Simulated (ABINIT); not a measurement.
# Beyond one shot: CsI (Pm-3m), part 2 of 2

How far does self-consistency move the gap of CsI (Pm-3m)?

ABINIT 10.8.3; LDA and many-body steps on it, plane waves. Known limits of the many-body steps: not at the basis limit; no spin-orbit coupling; coarse k mesh.

So far. Step 3 (Screening, 2×2×2 mesh, 71 bands, screening to 106.1 eV): Local fields lower ε∞ by 16 %. On a Γ-centred mesh this coarse the value itself is usually too large, while a short band sum pulls it down. Step 4 (G0W0): The gap on the mesh goes from 3.52 eV to 5.32 eV, a correction of +1.80 eV.

### 5. evGW0, cycle 1

This step: evGW0 on LDA, plane waves, norm-conserving pseudopotentials.

run.abi

```
acell 3*1.0 Angstrom
rprim 
  4.566700000000 0.000000000000 0.000000000000
  0.000000000000 4.566700000000 0.000000000000
  0.000000000000 0.000000000000 4.566700000000
ntypat 2
znucl 55 53
natom 2
typat 1 2
xred 
  0.000000000000 0.000000000000 0.000000000000
  0.500000000000 0.500000000000 0.500000000000
pp_dirpath "pseudos"
pseudos "Cs.upf, I.upf"
ecut 31
ngkpt 2 2 2
nshiftk 1
shiftk 0 0 0
kptopt 1
chksymbreak 0
istwfk *1
occopt 1
irdwfk 1
optdriver 4
nband 71
gwcalctyp 10
ecutsigx 31
symsigma 1
nkptgw 4
kptgw 
  0.0000000000 0.0000000000 0.0000000000
  0.5000000000 0.0000000000 0.0000000000
  0.5000000000 0.5000000000 0.0000000000
  0.5000000000 0.5000000000 0.5000000000
bdgw 
  1 14
  1 14
  1 14
  1 14
ecuteps 3.9
irdscr 1
ppmodel 1
indata_prefix "in"
outdata_prefix "out"
tmpdata_prefix "tmp"
```

Run with:

```sh
> OMP_NUM_THREADS=1 mpirun -n 4 abinit run.abi > log
```

Numbers of over 12 decimals in the logs are rounded to 6 here.

The program printed:

```text
.Version 10.8.3 of ABINIT. v10.8.2 released Aug 2026.

 Symmetries : space group Pm -3 m (#221); Bravais cP (primitive cubic)
[... echo of the input left out ...]
== DATASET  1 ==================================================================
-   mpi_nproc: 4, omp_nthreads: 1 (-1 if OMP is not activated)

--- !DatasetInfo
iteration_state: {dtset: 1, }
dimensions: {natom: 2, nkpt: 4, mband: 71, nsppol: 1, nspinor: 1, nspden: 1, mpw: 5400, }
cutoff_energies: {ecut:  31.0, pawecutdg:  -1.0, }
electrons: {nelect:   1.60000000E+01, charge:   0.00000000E+00, occopt:   1.00000000E+00, tsmear:   1.00000000E-02, }

 SIGMA: Calculation of the GW corrections

 Based on a program developped by R.W. Godby, V. Olevano, G. Onida, and L. Reining.
 Incorporated in ABINIT by V. Olevano, G.-M. Rignanese, and M. Torrent.
.Using double precision arithmetic ; gwpc =  8

[... cell and pseudopotentials left out ...]
--------------------------------------------------------------------------------

 ==== K-mesh for the wavefunctions ====
 Number of points in the irreducible wedge :     4
[... list of points left out ...]
 Together with 48 symmetry operations and time-reversal symmetry
 yields     8 points in the full Brillouin Zone.

 ==== Q-mesh for screening function ====
 Number of points in the irreducible wedge :     4
[... list of points left out ...]
 Together with 48 symmetry operations and time-reversal symmetry
 yields     8 points in the full Brillouin Zone.

 vcoul_init : cutoff-mode = AUXILIARY_FUNCTION
 q-points for optical limit:   1
     1)      0.000010    0.000020    0.000030
 setmesh: FFT mesh size selected  =    45x   45x   45
          total number of points  =        91125

 Number of electrons calculated from density =   16.0000; Expected =   16.0000
[...]
kpoint     : [   0.500,    0.500,    0.000, ]
spin       : 1
KS_gap     :    4.002
QP_gap     :    5.735
Delta_QP_KS:    1.733
data: !SigmaeeData |
     Band     E_DFT   <VxcDFT>   E(N-1)  <Hhartree>   SigX  SigC[E(N-1)]    Z     dSigC/dE  Sig[E(N)]  DeltaE  E(N)_pert E(N)_diago
[...]
--- !SelfEnergy_ee
iteration_state: {dtset: 1, }
kpoint     : [   0.500,    0.500,    0.500, ]
spin       : 1
KS_gap     :    8.305
QP_gap     :   10.194
Delta_QP_KS:    1.890
data: !SigmaeeData |
     Band     E_DFT   <VxcDFT>   E(N-1)  <Hhartree>   SigX  SigC[E(N-1)]    Z     dSigC/dE  Sig[E(N)]  DeltaE  E(N)_pert E(N)_diago
[...]
13     8.968    -9.761     8.968    18.729    -4.815    -3.324     0.811    -0.234    -8.446     1.316    10.284    10.591
       14     8.968    -9.761     8.968    18.729    -4.815    -3.324     0.811    -0.234    -8.446     1.316    10.284    10.591

 New Fermi energy :        1.143243E-01 Ha ,    3.110924E+00 eV
 New Exchange energy :    -4.882145E+00 Ha ,   -1.328499E+02 eV

 === QP Band Gaps ===
  >>>> For spin  1
   Minimum direct gap =   5.8131 [eV], located at k-point      :   0.0000  0.0000  0.0000
   Fundamental gap    =   5.7206 [eV], Top of valence bands at :   0.5000  0.5000  0.0000
                                       Bottom of conduction at :   0.0000  0.0000  0.0000

 writing QP data on file : out_QPS

 Convergence of QP corrections
 >>>>> For spin  1 <<<<<
.  kptgw no:  1; Maximum DeltaE = (   1.349   0.005) for band index: 13
.  kptgw no:  2; Maximum DeltaE = (   1.305   0.000) for band index: 14
.  kptgw no:  3; Maximum DeltaE = (  -1.415  -0.081) for band index:  4
.  kptgw no:  4; Maximum DeltaE = (   1.170   0.653) for band index:  1

== END DATASET(S) ==============================================================
================================================================================

 -outvars: echo values of variables after computation  --------
           etotal      0.0000000000E+00
            nband          71
             nkpt           4
          spgroup         221
 [... the other variables as echoed above ...]

 Calculation completed.
```

Elapsed: 20 s, on 4 MPI ranks of Intel Xeon Platinum 8375C at 2.90GHz (Ice Lake), shared host; peak memory 0.79 GiB.

This step gave:

```
quasiparticle gap on the mesh                         : 5.72 eV
gap of the density functional on the mesh             : 3.524 eV
k of the valence top                                  : 0.5, 0.5, 0
k of the conduction bottom                            : 0, 0, 0
Z at the valence top                                  : 0.799
Z at the conduction bottom                            : 0.835
least direct quasiparticle gap on the computed points : 5.813 eV
```

Against G0W0 in ABINIT (2×2×2 mesh, 71 bands, screening to 106.1 eV, Godby-Needs plasmon pole), the gap moves by +0.397 eV. This first cycle still uses the starting levels; it takes the full correction, at all points of the mesh, and its linearised value is 5.323 eV.

### 6. evGW0, cycle 2

The corrected levels of the last cycle go back in.

run.abi, as its differences from that of step 5:

```diff
@@ -42,2 +42,3 @@
 ppmodel 1
+irdqps 1
 indata_prefix "in"
```

The program printed:

```text
.Version 10.8.3 of ABINIT. v10.8.2 released Aug 2026.

 Symmetries : space group Pm -3 m (#221); Bravais cP (primitive cubic)
[... echo of the input left out ...]
== DATASET  1 ==================================================================
-   mpi_nproc: 4, omp_nthreads: 1 (-1 if OMP is not activated)

--- !DatasetInfo
iteration_state: {dtset: 1, }
dimensions: {natom: 2, nkpt: 4, mband: 71, nsppol: 1, nspinor: 1, nspden: 1, mpw: 5400, }
cutoff_energies: {ecut:  31.0, pawecutdg:  -1.0, }
[...]
.  kptgw no:  2; Maximum DeltaE = (  -1.114   0.037) for band index:  1
.  kptgw no:  3; Maximum DeltaE = (  -0.982   0.108) for band index:  1
.  kptgw no:  4; Maximum DeltaE = (  -1.260  -0.107) for band index:  1

== END DATASET(S) ==============================================================
================================================================================

 -outvars: echo values of variables after computation  --------
           etotal      0.0000000000E+00
            nband          71
             nkpt           4
          spgroup         221
 [... the other variables as echoed above ...]

 Calculation completed.
```

It took 21 s on 4 MPI ranks; peak memory 0.8 GiB.

Numbers from this step:

* quasiparticle gap on the mesh: 5.61 eV
* gap of the density functional on the mesh: 3.524 eV
* k of the valence top: 0.5, 0.5, 0
* k of the conduction bottom: 0, 0, 0
* least direct quasiparticle gap on the computed points: 5.701 eV

Against the cycle before, the gap moves by −0.110 eV.

### 7. evGW0, cycle 3

run.abi is that of step 6.

The program printed:

```text
.Version 10.8.3 of ABINIT. v10.8.2 released Aug 2026.

 Symmetries : space group Pm -3 m (#221); Bravais cP (primitive cubic)
[... echo of the input left out ...]
== DATASET  1 ==================================================================
-   mpi_nproc: 4, omp_nthreads: 1 (-1 if OMP is not activated)

--- !DatasetInfo
iteration_state: {dtset: 1, }
dimensions: {natom: 2, nkpt: 4, mband: 71, nsppol: 1, nspinor: 1, nspden: 1, mpw: 5400, }
cutoff_energies: {ecut:  31.0, pawecutdg:  -1.0, }
[...]
.  kptgw no:  2; Maximum DeltaE = (   0.269   0.053) for band index:  1
.  kptgw no:  3; Maximum DeltaE = (   0.029   0.423) for band index:  1
.  kptgw no:  4; Maximum DeltaE = (  -0.199  -0.050) for band index:  2

== END DATASET(S) ==============================================================
================================================================================

 -outvars: echo values of variables after computation  --------
           etotal      0.0000000000E+00
            nband          71
             nkpt           4
          spgroup         221
 [... the other variables as echoed above ...]

 Calculation completed.
```

Run time: 19 s. Hardware: 4 MPI ranks; peak memory 0.81 GiB.

This step gave:

| Quantity | Value |
| --- | --- |
| quasiparticle gap on the mesh | 5.612 eV |
| gap of the density functional on the mesh | 3.524 eV |
| k of the valence top | 0.5, 0.5, 0 |
| k of the conduction bottom | 0, 0, 0 |
| least direct quasiparticle gap on the computed points | 5.704 eV |

Against the cycle before, the gap moves by +0.002 eV.

### 8. Side by side

Times are wall times on 4 MPI ranks of Intel Xeon Platinum 8375C at 2.90GHz (Ice Lake), shared host, good to a factor of about two. A run's time includes the screening step that it read.

```tsv
run	mesh	bands	screening cutoff (eV)	DFT gap (eV)	gap on the mesh (eV)	direct (eV)	ε∞ used	time
G0W0	2×2×2	71	106.1	3.524	5.323	5.415	4.38	13 s
evGW0, cycle 1	2×2×2	71	106.1	3.524	5.720	5.813	4.38	26 s
evGW0, cycle 2	2×2×2	71	106.1	3.524	5.610	5.701	4.38	27 s
evGW0, cycle 3	2×2×2	71	106.1	3.524	5.612	5.704	4.38	25 s
```

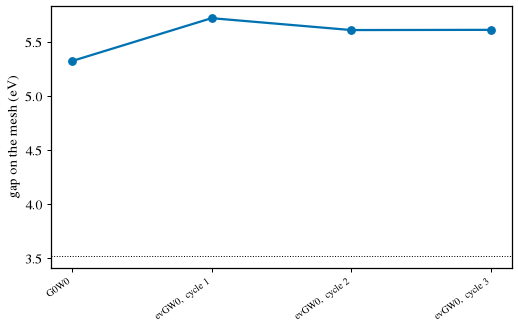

The gap through the cycles; the dotted line is the starting gap.

### 9. Summary of results

| Property | Result |
| --- | --- |
| G0W0 | 5.323 eV |
| evGW0, cycle 1 | 5.720 eV |
| evGW0, cycle 2 | 5.610 eV |
| evGW0, cycle 3 | 5.612 eV |
| known limits | not at the basis limit; no spin-orbit coupling; coarse k mesh |

In words: Only the bands that the input lists are updated; the others, empty or deep, keep the functional's energies or take a rigid shift. evGW0 ends at 5.61 eV, +0.29 eV from G0W0, after 3 cycles that took 59 s beside the first screening; the last moved the gap by 0.002 eV. The first cycle of evGW0 takes the full correction, without the factor Z, so it overshoots the one-shot value. Bands and cutoff are finite, so the gap is not at the basis limit. The miss can reach some tenths of an eV and take either sign; the mesh is an error of its own. The 2×2×2 mesh is coarse for this cell, which bears on the long-range parts of exchange and screening. The many-body steps are scalar-relativistic: spin-orbit coupling is not in them.

[Paths, hosts, dates, memory and timing lines, banners, echoed tables and standing remarks are left out of the program output.]

[Logs are printed without paths, hosts, clocks, repeated set-up lines and the standing remarks that a program may print on its own settings, such as how far it seeks lower states.]

[Runs of the session that timed out or met a known fault of the program may be left out.]

[Hosts, paths, dates, database ids (printed as entryN), source tags and the programs' standing remarks are cut or masked in the printed files.]

[G0W0 gaps are taken among the corrected bands and points alone; a level outside them can change the order at an edge.]

[Where the unnamed code stands beside ABINIT at settings called matched, ABINIT's density can come from a denser mesh and the files from another edition; pairs whose starting gaps differed by over 0.03 eV were left out, so agreement reads better than it is.]
